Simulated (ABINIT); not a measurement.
# Beyond one shot: CdSe (F-43m), part 2 of 2

Wanted: G0W0 and self-consistent gaps of CdSe (F-43m), with the cost of the cycles.

ABINIT 10.8.3; PBE and many-body steps on it, plane waves. Known limits of the many-body steps: not at the basis limit; mesh may overstate the screening; no spin-orbit coupling; coarse k mesh.

So far. Step 17 (Self-consistent COHSEX, cycle 5): Against the cycle before, the gap moves by −0.030 eV.

## 19. Screening, 4×4×4 mesh, 89 bands, screening to 108.8 eV

This step: RPA screening on PBE from quasiparticle energies and orbitals, plane waves, norm-conserving pseudopotentials.

run.abi reads:

```
acell 3*1.0 Angstrom
rprim 
  -0.000000000000 3.070271198600 3.070271198600
  3.070271198600 -0.000000000000 3.070271198600
  3.070271198600 3.070271198600 0.000000000000
ntypat 2
znucl 48 34
natom 2
typat 1 2
xred 
  0.000000000000 0.000000000000 0.000000000000
  0.750000000000 0.750000000000 0.750000000000
pp_dirpath "pseudos"
pseudos "Cd.upf, Se.upf"
ecut 48
ngkpt 4 4 4
nshiftk 1
shiftk 0 0 0
kptopt 1
chksymbreak 0
istwfk *1
occopt 1
irdwfk 1
optdriver 3
nband 89
ecuteps 4
inclvkb 2
awtr 1
symchi 1
gwcalctyp 27
nfreqre 1
nfreqim 0
irdqps 1
nqptdm 7
qptdm 
  0.2500000000 0.0000000000 0.0000000000
  0.5000000000 0.0000000000 0.0000000000
  0.2500000000 0.2500000000 0.0000000000
  0.5000000000 0.2500000000 0.0000000000
  -0.2500000000 0.2500000000 0.0000000000
  0.5000000000 0.5000000000 0.0000000000
  -0.2500000000 0.5000000000 0.2500000000
indata_prefix "in"
outdata_prefix "out"
tmpdata_prefix "tmp"
```

mrgscr.stdin reads:

```
2
merged
q0_SCR
out_SCR
1
```

Launch:

```console
$ OMP_NUM_THREADS=1 mpirun -n 4 abinit run.abi > log; mrgscr < mrgscr.stdin
```

Run time: 55 s. Hardware: 4 MPI ranks of Intel Xeon 6975P-C (Granite Rapids), shared host; peak memory 1.4 GiB.

Numbers from this step:

| Property | Result |
| --- | --- |
| plasma frequency | 32.37 eV |
| plane waves in the screening matrix | 169 |

This screening reads the quasiparticle levels of the cycle before.

## 20. Self-consistent COHSEX, cycle 6

This step: self-consistent COHSEX on PBE, plane waves, norm-conserving pseudopotentials.

Edit run.abi of step 19 so:

```diff
@@ -23,14 +23,10 @@
 irdwfk 1
-optdriver 3
+optdriver 4
 nband 89
-ecuteps 4
-inclvkb 2
-awtr 1
-symchi 1
 gwcalctyp 27
-nfreqre 1
-nfreqim 0
-irdqps 1
-nqptdm 7
-qptdm 
+ecutsigx 48
+symsigma 0
+nkptgw 8
+kptgw 
+  0.0000000000 0.0000000000 0.0000000000
   0.2500000000 0.0000000000 0.0000000000
@@ -42,2 +38,15 @@
   -0.2500000000 0.5000000000 0.2500000000
+bdgw 
+  15 29
+  15 29
+  15 29
+  15 29
+  15 29
+  15 29
+  15 29
+  15 29
+ecuteps 4
+irdscr 1
+irdqps 1
+rhoqpmix 0.3
 indata_prefix "in"
```

Launch:

```console
$ OMP_NUM_THREADS=1 mpirun -n 4 abinit run.abi > log
```

It took 3.9 min on 4 MPI ranks; peak memory 2.3 GiB.

Numbers from this step:

| Item | Value |
| --- | --- |
| quasiparticle gap on the mesh | 1.891 eV |
| gap of the density functional on the mesh | 0.5472 eV |
| k of the valence top | 0, 0, 0 |
| k of the conduction bottom | 0, 0, 0 |
| least direct quasiparticle gap on the computed points | 1.891 eV |

Against the cycle before, the gap moves by −0.022 eV.

## 21. Screening, 4×4×4 mesh, 89 bands, screening to 108.8 eV

This step: RPA screening on PBE, plane waves, norm-conserving pseudopotentials.

run.abi reads:

```
acell 3*1.0 Angstrom
rprim 
  -0.000000000000 3.070271198600 3.070271198600
  3.070271198600 -0.000000000000 3.070271198600
  3.070271198600 3.070271198600 0.000000000000
ntypat 2
znucl 48 34
natom 2
typat 1 2
xred 
  0.000000000000 0.000000000000 0.000000000000
  0.750000000000 0.750000000000 0.750000000000
pp_dirpath "pseudos"
pseudos "Cd.upf, Se.upf"
ecut 48
ngkpt 4 4 4
nshiftk 1
shiftk 0 0 0
kptopt 1
chksymbreak 0
istwfk *1
occopt 1
irdwfk 1
optdriver 3
nband 89
ecuteps 4
inclvkb 2
awtr 1
symchi 1
gwcalctyp 27
nfreqre 1
nfreqim 0
mbpt_sciss 1.664 eV
nqptdm 1
qptdm 
  0 0 0
indata_prefix "in"
outdata_prefix "out"
tmpdata_prefix "tmp"
```

Wall time 17 s (4 MPI ranks); peak memory 1.4 GiB.

This step gave:

| Item | Value |
| --- | --- |
| ε∞ with local fields, on this mesh, along the program's q direction | 16.63 |
| the same without local fields | 17.25 |
| plasma frequency | 32.37 eV |
| plane waves in the screening matrix | 169 |

This screening uses the functional's bands under a rigid shift, the mean opening of the cycle before.

## 22. Screening, 4×4×4 mesh, 89 bands, screening to 108.8 eV

This step: RPA screening on PBE from quasiparticle energies and orbitals, plane waves, norm-conserving pseudopotentials.

Edit run.abi of step 21 so:

```diff
@@ -32,6 +32,12 @@
 nfreqim 0
-mbpt_sciss 1.664 eV
-nqptdm 1
+irdqps 1
+nqptdm 7
 qptdm 
-  0 0 0
+  0.2500000000 0.0000000000 0.0000000000
+  0.5000000000 0.0000000000 0.0000000000
+  0.2500000000 0.2500000000 0.0000000000
+  0.5000000000 0.2500000000 0.0000000000
+  -0.2500000000 0.2500000000 0.0000000000
+  0.5000000000 0.5000000000 0.0000000000
+  -0.2500000000 0.5000000000 0.2500000000
 indata_prefix "in"
```

mrgscr.stdin is that of step 19.

Launch:

```console
$ OMP_NUM_THREADS=1 mpirun -n 4 abinit run.abi > log; mrgscr < mrgscr.stdin
```

It took 58 s on 4 MPI ranks; peak memory 1.4 GiB; 3.5 min of CPU time.

Numbers from this step:

- plasma frequency: 32.37 eV
- plane waves in the screening matrix: 169

This screening reads the quasiparticle levels of the cycle before.

## 23. Self-consistent COHSEX, cycle 7

This step: self-consistent COHSEX on PBE, plane waves, norm-conserving pseudopotentials.

Edit run.abi of step 22 so:

```diff
@@ -23,14 +23,10 @@
 irdwfk 1
-optdriver 3
+optdriver 4
 nband 89
-ecuteps 4
-inclvkb 2
-awtr 1
-symchi 1
 gwcalctyp 27
-nfreqre 1
-nfreqim 0
-irdqps 1
-nqptdm 7
-qptdm 
+ecutsigx 48
+symsigma 0
+nkptgw 8
+kptgw 
+  0.0000000000 0.0000000000 0.0000000000
   0.2500000000 0.0000000000 0.0000000000
@@ -42,2 +38,15 @@
   -0.2500000000 0.5000000000 0.2500000000
+bdgw 
+  15 29
+  15 29
+  15 29
+  15 29
+  15 29
+  15 29
+  15 29
+  15 29
+ecuteps 4
+irdscr 1
+irdqps 1
+rhoqpmix 0.3
 indata_prefix "in"
```

Launch:

```console
$ OMP_NUM_THREADS=1 mpirun -n 4 abinit run.abi > log
```

The job ended after 3.7 min (4 MPI ranks; peak memory 2.3 GiB).

This step gave:

```yaml
quasiparticle_gap_on_the_mesh: 1.88 eV
gap_of_the_density_functional_on_the_mesh: 0.5472 eV
k_of_the_valence_top: 0, 0, 0
k_of_the_conduction_bottom: 0, 0, 0
least_direct_quasiparticle_gap_on_the_computed_points: 1.88 eV
```

Against the cycle before, the gap moves by −0.011 eV.

## 24. The runs together

Times are wall times on 4 MPI ranks of Intel Xeon 6975P-C (Granite Rapids), shared host, good to a factor of about two. A run's time includes the screening step that it read.

```csv
run,mesh,bands,screening cutoff (eV),DFT gap (eV),gap on the mesh (eV),direct (eV),ε∞ used,time
G0W0,4×4×4,89,108.8,0.547,1.080,1.080,50.76,82 s
"self-consistent COHSEX, cycle 1",4×4×4,89,108.8,0.547,1.534,1.534,50.76,5.2 min
"self-consistent COHSEX, cycle 2",4×4×4,89,108.8,0.547,1.886,1.886,19.07,4.8 min
"self-consistent COHSEX, cycle 3",4×4×4,89,108.8,0.547,1.957,1.957,16.74,4.8 min
"self-consistent COHSEX, cycle 4",4×4×4,89,108.8,0.547,1.943,1.943,16.35,5.1 min
"self-consistent COHSEX, cycle 5",4×4×4,89,108.8,0.547,1.913,1.913,16.40,5 min
"self-consistent COHSEX, cycle 6",4×4×4,89,108.8,0.547,1.891,1.891,16.53,5.1 min
"self-consistent COHSEX, cycle 7",4×4×4,89,108.8,0.547,1.880,1.880,16.63,5 min
```

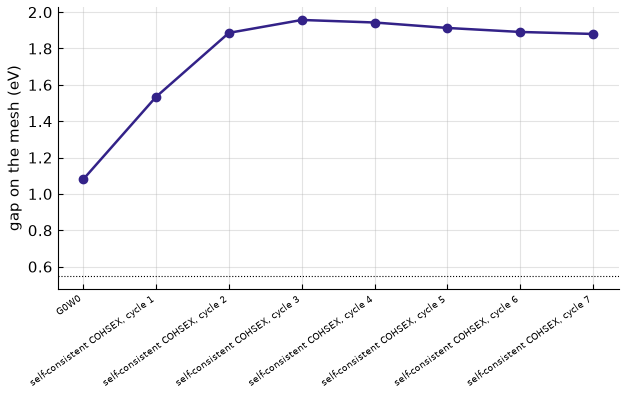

The gap through the cycles; the dotted line is the starting gap.

## 25. Summary of results

```json
{
 "G0W0": "1.080 eV",
 "self-consistent COHSEX, cycle 1": "1.534 eV",
 "self-consistent COHSEX, cycle 2": "1.886 eV",
 "self-consistent COHSEX, cycle 3": "1.957 eV",
 "self-consistent COHSEX, cycle 4": "1.943 eV",
 "self-consistent COHSEX, cycle 5": "1.913 eV",
 "self-consistent COHSEX, cycle 6": "1.891 eV",
 "self-consistent COHSEX, cycle 7": "1.880 eV",
 "known limits": "not at the basis limit; mesh may overstate the screening; no spin-orbit coupling; coarse k mesh"
}
```

**Reading.** Only the bands that the input lists are updated; the others, empty or deep, keep the functional's energies or take a rigid shift. Self-consistent COHSEX ends at 1.88 eV, +0.80 eV from G0W0, after 7 cycles that took 34 min beside the first screening; the last moved the gap by 0.011 eV. Against experiment, by self-consistent COHSEX, cycle 7: the direct gap of 1.88 eV lies +0.19 eV from the measured 1.69 ± 0.02 eV (direct, 300 K, on GaAs(100), 2010). An exciton line or allowed optical edge lies below the quasiparticle gap by the binding energy; a forbidden edge can push the onset above it. These are gaps on the mesh, at modest bands and cutoff. The calculation has static nuclei and no excitons; a measured gap holds zero-point and thermal motion, which mostly lowers it. Bands and cutoff are finite, so the gap is not at the basis limit. The miss can reach some tenths of an eV and take either sign; the mesh is an error of its own. The 4×4×4 mesh is coarse for this cell, which bears on the long-range parts of exchange and screening. For the PBE start: The RPA ε∞ on this mesh reaches over 25; with a narrow direct gap a coarse mesh can overstate it, and the correction is then too small. In the updated screening the q = 0 part is built from Kohn-Sham bands under a rigid shift, the other q from the quasiparticle levels. The many-body steps are scalar-relativistic: spin-orbit coupling is not in them.

[Paths, hosts, dates, memory and timing lines, banners, echoed tables and standing remarks are left out of the program output.]

[Logs are printed without paths, hosts, clocks, repeated set-up lines and the standing remarks that a program may print on its own settings, such as how far it seeks lower states.]

[Runs of the session that timed out or met a known fault of the program may be left out.]

[Hosts, paths, dates, database ids (printed as entryN), source tags and the programs' standing remarks are cut or masked in the printed files.]

[G0W0 gaps are taken among the corrected bands and points alone; a level outside them can change the order at an edge.]

[Where the unnamed code stands beside ABINIT at settings called matched, ABINIT's density can come from a denser mesh and the files from another edition; pairs whose starting gaps differed by over 0.03 eV were left out, so agreement reads better than it is.]
